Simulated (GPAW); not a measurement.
# The band structure of CdF₂

CdF₂ (space group Fm3̄m, No. 225); a = 5.388 Å. The plot shows bands taken from a PBE calculation by GPAW (a plane-wave cutoff of 600 eV). Dots are the computed points. Zero is the top of the valence band.

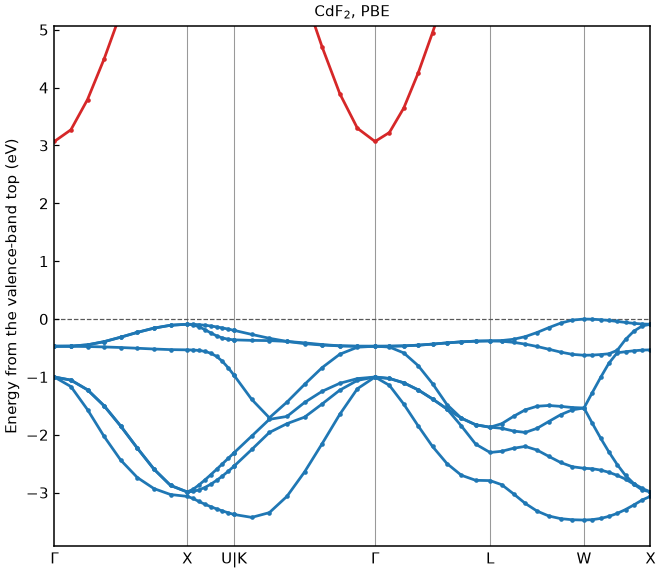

Along this path the valence-band top lies at W and the conduction-band bottom at Γ. The gap between them is 3.07 eV and indirect; the smallest vertical gap is 3.54 eV, at Γ. The uppermost set of filled bands, six in number, spans 3.5 eV on these lines. Gaps from PBE tend to fall short of measured ones, often by a third or more. The run leaves out spin–orbit coupling, which splits some of these bands by up to a few tenths of an eV.

| point | highest filled (eV) | lowest empty (eV) | difference (eV) |
| --- | --- | --- | --- |
| Γ | −0.47 | 3.07 | 3.54 |
| X | −0.09 | 8.01 | 8.10 |
| U | −0.20 | 7.97 | 8.16 |
| K | −0.20 | 7.97 | 8.16 |
| L | −0.38 | 7.18 | 7.56 |
| W | 0.00 | 8.08 | 8.08 |

Some of these levels lie outside the frame of the plot.

Measured cost of this study's runs, whether or not they are used above (GPAW, PBE, CdF2, 3 atoms, cutoff 600 eV), all on 8 MPI ranks of Arm Neoverse V2, shared host:

| run | k-mesh | wall time |
| --- | --- | --- |
| SCF | 8×8×8 | 5 s |
| bands | – | 5.6 s |

Each time is that of one step. Some steps read the files of earlier runs, which need not all be listed here.
